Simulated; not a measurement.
## YNi$_{2}$B$_{2}$C: band-structure calculation

The run: band-structure calculation of YNi$_{2}$B$_{2}$C (6 atoms in the cell). Method and program: DFT LDA, scalar-relativistic, plane waves, PAW, no spin polarisation.

The structure derives from a Materials Project entry.

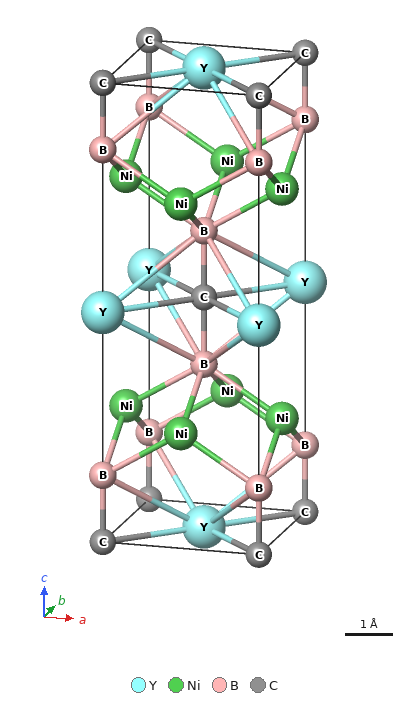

Figure 1. The input geometry (ball-and-stick view of the cell 2 times as large as that of the calculation, set on its symmetry axes, seen slightly off an axis).

Summary

- outcome: converged
- space group (tolerance 0.01 Å): I4/mmm (139)
- electrons treated: 57
- free energy: −15838.3477 eV
- Fermi energy: 15.032 eV
- gap on the k-point mesh: none (metallic)
- pressure: 0.00 GPa
- largest force (length of the vector): 0.002 eV/Å
- hardware: 2 threads of Intel Xeon @ 2.50GHz (Skylake/Cascade Lake), 189 GiB of memory available, shared host
- wall time: 4.1 min (CPU time 7.5 min)
- peak memory: 1.3 GiB

Notes

The run has no spin polarisation, so a magnetic state may lie lower.

Input
```yaml
crystal:
  lattice:
    - [-1.7383186373, 1.7383186373, 5.099128326]
    - [1.7383186373, -1.7383186373, 5.099128326]
    - [1.7383186373, 1.7383186373, -5.099128326]
  atoms:
    - { symbol: "Y", position: [0.5, 0.5, 0.0] }
    - { symbol: Ni, position: [0.75, 0.25, 0.5] }
    - { symbol: Ni, position: [0.25, 0.75, 0.5] }
    - { symbol: B, position: [0.1453117256, 0.1453117256, 0.0] }
    - { symbol: B, position: [0.8546882744, 0.8546882744, 0.0] }
    - { symbol: C, position: [0.0, 0.0, 0.0] }
basis:
  ecutwfc: 420
kpoints:
  mp_grid: { grid: [14, 14, 14] }
  band_path:
    path:
      - [[0.0, 0.0, 0.0], [0.0, 0.0, 0.5], [0.25, 0.25, 0.25], [0.0, 0.5, 0.0], [0.0, 0.0, 0.0], [0.5, 0.5, -0.5], [0.27905406, 0.72094594, -0.27905406]]
      - [[-0.27905406, 0.27905406, 0.27905406], [0.0, 0.0, 0.0]]
      - [[0.0, 0.0, 0.5], [-0.05810813, 0.05810813, 0.5]]
      - [[0.5, 0.5, -0.05810813], [0.5, 0.5, -0.5]]
    npoints: 14
hamiltonian:
  xc: lda
scf:
  occupations: { method: gaussian, width: 0.1 }
  n_extra_bands: 15
output:
  forces: true
  stress: true
  eigenvalues: true
  populations: true
  dos: { projected: true, de: 0.02, nscf_kmesh: { grid: [21, 21, 21] } }
  bader: true
  write_density: true
  write_potential: true
  elf: true
  volumetric_format: npy
```

Launch command:
```bash
dft run input.yaml --threads 2 --pin off --max-ram 5120MiB --backend cpu --events-out ev --progress --plain --runs-dir out
```

Log
```
scf.n_extra_bands = 15 over 29 filled bands (N_el = 57.0): the run solves 44 bands
Engine: dft, x86_64-unknown-linux-gnu
Pseudopotentials: kind: paw
Pseudopotential: Y, paw, valence charge 11, recommended cutoff 420 eV (normal), Y.paw
Pseudopotential: Ni, paw, valence charge 18, recommended cutoff 420 eV (normal), Ni.paw
Pseudopotential: B, paw, valence charge 3, recommended cutoff 420 eV (normal), B.paw
Pseudopotential: C, paw, valence charge 4, recommended cutoff 420 eV (normal), C.paw
Functional definition: SPW92
  exchange = slater_x
  correlation = pw_c
Crystal: 6 atoms, lattice volume = 61.633 Å³
Basis set: ecut = 420 eV, 1193 PW (Γ)
Bands: 44, of which v1, the nominal top of the filled ones, is band 29 counted from 1 (28 counted from 0)
Symmetry: 16 space group operations
Space group: I4/mmm (ITA 139), of the structure as read, at distance tolerance 4.0e-5 Å
k-points: 244 of 2744
Non-local potential: Y, projectors of the file, l = 0: 3, l = 1: 2, l = 2: 2, l = 3: 1
Non-local potential: Ni, projectors of the file, l = 0: 3, l = 1: 2, l = 2: 3, l = 3: 1
Non-local potential: B, projectors of the file, l = 0: 2, l = 1: 2, l = 2: 1
Non-local potential: C, projectors of the file, l = 0: 2, l = 1: 2, l = 2: 1
PAW form: soft (Blöchl's): semilocal exchange-correlation on the pseudo side does not see the compensation charge
PAW frozen core: Y, regenerated for the run's functional, and the local potential with it (the file was generated under x = pbe(κ = 0.804, μ = 0.2195149727645171), c = pbe(β = 0.06672455060314922))
PAW frozen core: Ni, regenerated for the run's functional, and the local potential with it (the file was generated under x = pbe(κ = 0.804, μ = 0.2195149727645171), c = pbe(β = 0.06672455060314922))
PAW frozen core: B, regenerated for the run's functional, and the local potential with it (the file was generated under x = pbe(κ = 0.804, μ = 0.2195149727645171), c = pbe(β = 0.06672455060314922))
PAW frozen core: C, regenerated for the run's functional, and the local potential with it (the file was generated under x = pbe(κ = 0.804, μ = 0.2195149727645171), c = pbe(β = 0.06672455060314922))
PAW one-centre angular grid: Y, 590 points (default); XC on 64 Gauss nodes
PAW one-centre angular grid: Ni, 590 points (default); XC on 64 Gauss nodes
PAW one-centre angular grid: B, 110 points (default); XC on 64 Gauss nodes
PAW one-centre angular grid: C, 110 points (default); XC on 64 Gauss nodes
Initial density: superposition of atomic densities (neutral atoms: chi_scale 0, normalization atom), corrected by the library's trained network
Initial wavefunctions: pseudopotential atomic-orbital guess
Functional: x = slater, c = lda
SCF iter   1: F=—  HF=-15838.358257 eV  |F-HF|=—  |Δ(HF+E_count)|=         —  Δρ=1.20e-2  dr2=4.83e-2  ethr=1.77e-3  ⟨swp⟩=5.4  Hψ=40021  notcnv=0  defer=667
preconditioner: auto → Kerker (q_TF=auto, 2.693 Å⁻¹)  [metal: Δε(μ)=0.003 eV  Ē_g=14.050 eV  σ=0.100 eV  W_gap=0.02  n_scr=24 (ndim 8)  ℏωp=29.5 eV  f_vac=0.000  D(μ)=3.19/eV (n_scr^D=32)]
SCF iter   2: F=—  HF=-15838.350422 eV  |F-HF|=—  |Δ(HF+E_count)|=   7.83e-3  Δρ=4.36e-3  dr2=9.57e-3  ethr=8.48e-5  ⟨swp⟩=2.5  Hψ=17886  notcnv=0  defer=1117
SCF iter   3: F=—  HF=-15838.348343 eV  |F-HF|=—  |Δ(HF+E_count)|=   2.08e-3  Δρ=1.60e-3  dr2=2.26e-3  ethr=1.68e-5  ⟨swp⟩=1.1  Hψ=9082  notcnv=0  defer=1117
SCF iter   4: F=—  HF=-15838.347724 eV  |F-HF|=—  |Δ(HF+E_count)|=   6.19e-4  Δρ=3.43e-4  dr2=1.62e-4  ethr=3.97e-6  ⟨swp⟩=2.0  Hψ=10820  notcnv=0  defer=1117
SCF iter   5: F=—  HF=-15838.347672 eV  |F-HF|=—  |Δ(HF+E_count)|=   5.26e-5  Δρ=9.18e-5  dr2=9.06e-6  ethr=2.84e-7  ⟨swp⟩=2.1  Hψ=12388  notcnv=0  defer=1117
SCF iter   6: F=—  HF=-15838.347675 eV  |F-HF|=—  |Δ(HF+E_count)|=   3.15e-6  Δρ=5.05e-5  dr2=2.06e-6  ethr=1.59e-8  ⟨swp⟩=1.4  Hψ=9547  notcnv=0  defer=1117
SCF iter   7: F=-15838.347674 eV  HF=-15838.347675 eV  |F-HF|=3.19e-8  |Δ(HF+E_count)|=   2.20e-7  Δρ=7.17e-6  dr2=2.49e-8  ethr=1.75e-10  ⟨swp⟩=12.1  Hψ=76367  notcnv=0
SCF 1 converged in 7 iterations: F = -15838.347674 eV  dr2 = 2.49e-8
  greatest PAW one-centre occupation: 1.001 electrons in one spin orbital (limit 2), on the Ni atom at site 2 (counted from 0), in its partial waves of l = 1
NSCF: frozen V_eff on 130 k-points
NSCF: frozen V_eff on 726 k-points
SCF converged after 7 iterations
Free energy (F): -15838.347674 eV
Harris-Foulkes:  -15838.347675 eV  (|F-HF|=3.19e-8)
Internal energy: -15838.331798 eV  (E = F + TS)
E sigma→0 (E₀):  -15838.339736 eV
Entropy (-TS):   -0.015876 eV (-2.646 meV/atom)
Fermi energy:    15.031512 eV
--- Per-component energies (eV) ---
  E_band       = -677.060333
  E_kinetic    = 1071.535251
  E_local      = -9861.899103  (includes V_loc(G=0)·N_el)
  E_nonlocal   = 1379.025122
  E_hartree    = 4206.137306
  E_xc         = -459.126990
  E_vxc        = -561.591926  (∫ρ·V_xc dr)
  E_paw        = -6084.703167  (= ΣΔE_a)
  E_vpaw       = -1116.415125  (= ΣTr[D̂ρ^β])
  E_aug_tail   = 0.000907  (compensation charges beyond the density's cutoff)
  E_ewald      = -6090.653453
  E_core_change = 1.352328  (= ΣΔE_core)
  E_smearing   = -0.015876  (= −TS)
  E_closure    = -0.000000  (closes the sum)
  Σ components = -15838.347674   (vs F -15838.347674, Δ=0.00e0)
--- Forces (eV/Å), atoms counted from 1 ---
  atom   1  Y     -0.00000000     0.00000000    -0.00000000
  atom   2  Ni     0.00000000     0.00000000    -0.00000000
  atom   3  Ni    -0.00000000     0.00000000     0.00000000
  atom   4  B     -0.00000000    -0.00000000    -0.00164106
  atom   5  B     -0.00000000    -0.00000000     0.00164106
  atom   6  C      0.00000000    -0.00000000    -0.00000000
  max |Σ_I F_I| component: 1.21e-17 eV/Å
--- Stress (GPa, compression-positive) ---
        0.008313      -0.000000      -0.000000
       -0.000000       0.008313      -0.000000
       -0.000000      -0.000000      -0.008849
  P = ⅓ Tr σ = 0.0026 GPa (0.026 kbar)
--- Band table (eV; the first three rows and the last of 244) ---
  k-point 0: bands = ["-87.9402", "-87.9119", "-48.8605", "-48.8605", "-48.7349", "-48.7349", "-48.6903", "-48.6624", "-26.8225", "-7.0074", "-6.8297", "-6.8297", "1.3533", "5.9141", "6.2825", "9.4247", "10.5181", "10.5181", "11.1006", "12.2127", "12.4945", "12.4945", "13.0939", "13.7377", "13.8689", "13.8689", "14.1575", "14.1575", "14.4191", "14.4246", "15.5373", "19.0508", "19.1056", "20.7799", "20.9796", "20.9796", "21.7806", "22.0001", "22.0001", "22.1759", "25.2741", "27.0917", "27.1648", "27.1648"]
  k-point 1: bands = ["-87.9395", "-87.9126", "-48.8613", "-48.8538", "-48.7420", "-48.7343", "-48.6896", "-48.6631", "-26.8185", "-6.9998", "-6.8685", "-6.8527", "1.4810", "6.0239", "6.2629", "9.4786", "10.3261", "10.5220", "11.1698", "12.2335", "12.2989", "12.4818", "13.0675", "13.4535", "13.4814", "13.7087", "13.7902", "14.0505", "14.6964", "15.1005", "15.6333", "19.1015", "19.5287", "20.3694", "20.9532", "21.1010", "21.7826", "21.9815", "22.4166", "22.6051", "25.1525", "26.7490", "26.9375", "27.1665"]
  k-point 2: bands = ["-87.9375", "-87.9146", "-48.8635", "-48.8348", "-48.7617", "-48.7327", "-48.6876", "-48.6650", "-26.8073", "-6.9790", "-6.9663", "-6.9165", "1.8056", "6.2255", "6.3291", "9.6383", "9.8813", "10.5377", "11.3100", "11.7141", "12.2037", "12.3913", "12.9443", "13.0123", "13.1466", "13.4172", "13.5562", "13.8485", "14.8964", "15.7208", "16.2519", "19.1900", "19.7558", "19.9108", "20.8842", "21.2069", "21.6901", "22.4690", "22.9391", "23.7515", "24.7532", "26.6923", "26.8350", "27.2315"]
  k-point 243: bands = ["-87.9402", "-87.9119", "-48.8606", "-48.8606", "-48.7349", "-48.7349", "-48.6902", "-48.6625", "-26.8220", "-7.0334", "-6.8291", "-6.8291", "1.6287", "4.4990", "8.6045", "8.8530", "10.7432", "10.7432", "11.1076", "11.5740", "11.5740", "12.5183", "12.7346", "13.0582", "13.6197", "13.6197", "13.7398", "14.4246", "15.3481", "17.3084", "17.3084", "17.7190", "17.7190", "19.0595", "19.3573", "20.5060", "21.2602", "21.2602", "22.6744", "24.3546", "24.8346", "26.8403", "27.4528", "29.9738"]
--- Löwdin populations: 6 sites ---
  site symbol       q [e]
     0      Y     10.3697
     1     Ni     17.3421
     2     Ni     17.3421
     3      B      3.6136
     4      B      3.6136
     5      C      4.4192
  spilling = 0.005261 (of n_electrons = 57.000000)
--- Bader charges: 6 sites ---
  site symbol  charge [e]  shift [e]
     0      Y      1.7063     0.0001
     1     Ni     -0.2263     0.0086
     2     Ni     -0.2263     0.0086
     3      B      0.5331     0.0084
     4      B      0.5331     0.0084
     5      C     -2.3200     0.0005
  estimated error of the sums over rays = 9.2e-4 e
```

File bader_charges.tsv
```
# site	symbol	x_ang	y_ang	z_ang	partial_charge_e	electrons	volume_ang3	relative_density_drop	shared_charge_e	partial_wave_shift_e
# quadrature_error_electrons = 9.2e-4
0	Y	0.0000	0.0000	5.0991	1.70633	37.29367	13.17	-	1.70633	0.00010
1	Ni	0.0000	1.7383	2.5496	-0.22634	28.22634	11.67	-	-0.22634	0.00865
2	Ni	1.7383	0.0000	2.5496	-0.22629	28.22629	11.67	-	-0.22629	0.00865
3	B	0.0000	0.0000	1.4819	0.53313	4.46687	6.02	-	0.53313	0.00845
4	B	0.0000	0.0000	8.7163	0.53313	4.46687	6.02	-	0.53313	0.00845
5	C	0.0000	0.0000	0.0000	-2.31996	8.31996	13.08	-	-2.31996	0.00050
```

File populations.tsv
```
# site	symbol	l	j	q
# orbitals = lowdin
# n_electrons = 57.000000
# spilling = 0.005261
0	Y	0_4S	-	1.955611
0	Y	0_5S	-	0.345103
0	Y	1_4P	-	5.979259
0	Y	2_4D	-	2.089735
1	Ni	0_3S	-	1.983282
1	Ni	0_4S	-	0.523973
1	Ni	1_3P	-	5.989061
1	Ni	2_3D	-	8.845743
2	Ni	0_3S	-	1.983282
2	Ni	0_4S	-	0.523973
2	Ni	1_3P	-	5.989061
2	Ni	2_3D	-	8.845743
3	B	0_2S	-	0.912827
3	B	1_2P	-	2.700744
4	B	0_2S	-	0.912827
4	B	1_2P	-	2.700744
5	C	0_2S	-	1.013325
5	C	1_2P	-	3.405837
```

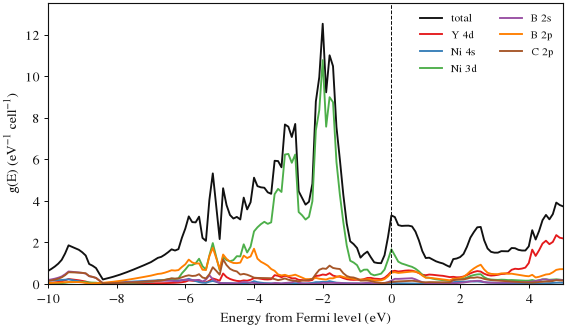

Figure 2. Density of states (projected on Löwdin-orthogonalised atomic shells), with energies from the Fermi level. There are states at the Fermi level: a metal at this level of theory.

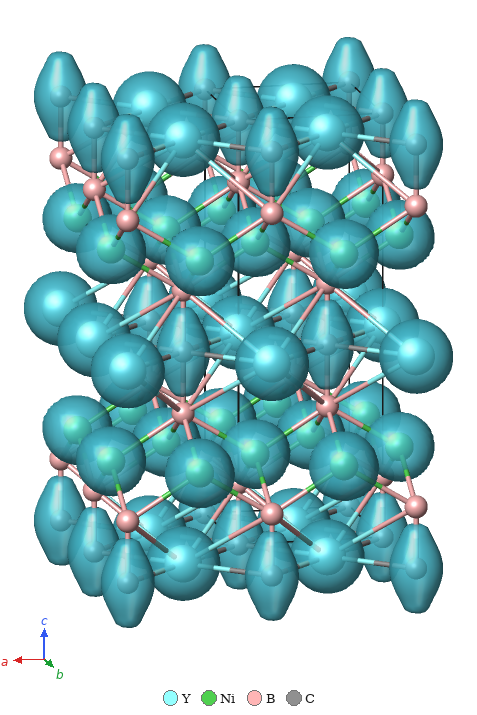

Figure 3. Isosurface of the valence pseudo-density at 1 e/Å³ (cyan), seen at an oblique angle. Sticks mark near contacts. The outline is the cell set on symmetry axes. At this value the density breaks into separate islands; it holds about 65 % of the electrons treated as valence (semicore included). It is pinched off along the Ni–B (2.04 Å), Y–C (2.46 Å) and Y–B (2.87 Å) contacts. On the grid the lowest density along these lines, outside the cores, is 1.4 e/Å³ (B–C, 1.48 Å), 0.59 e/Å³ (Ni–B, 2.04 Å), 0.34 e/Å³ (Y–C, 2.46 Å) and 0.2 e/Å³ (Y–B, 2.87 Å). The fields are those of the smooth PAW valence density.

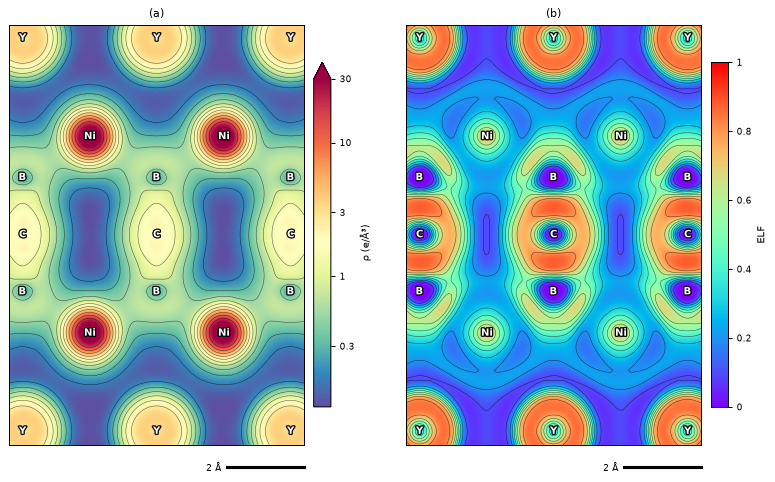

Figure 4. (a) valence pseudo-density; (b) ELF on the (100) plane of the conventional cell. Atoms in the plane: Y, Ni, B and C. B–C (1.48 Å): ρ at the midpoint is about 1.5 e/Å³; the ELF peaks at about 0.90 between the atoms, as expected for localised, shared-pair bonding. Ni–B (2.04 Å): ρ is about 0.62 e/Å³ halfway; the ELF is about 0.35 at the midpoint. Away from the nuclei the density in this plane falls to 0.11 e/Å³ at its lowest. The strong features right at Y and Ni lie inside the PAW spheres (semicore, d or f shells) and say nothing about bonding.

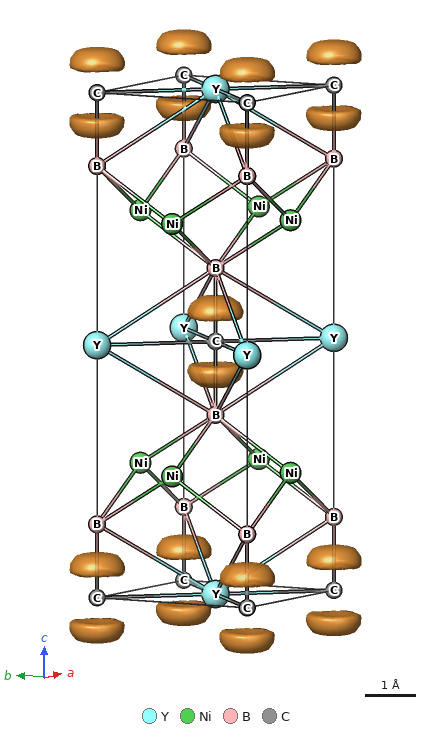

Figure 5. Isosurface of the electron localisation function at 0.8 (orange), seen at an oblique angle. Core shells and regions of very low density are left out. Sticks mark near contacts. The outline is the cell set on symmetry axes. Along the contacts the grid gives the following. B–C (1.48 Å): the ELF peaks at about 0.90 between the atoms, which marks a shared electron pair. Ni–B (2.04 Å): the ELF is about 0.35 at the midpoint.
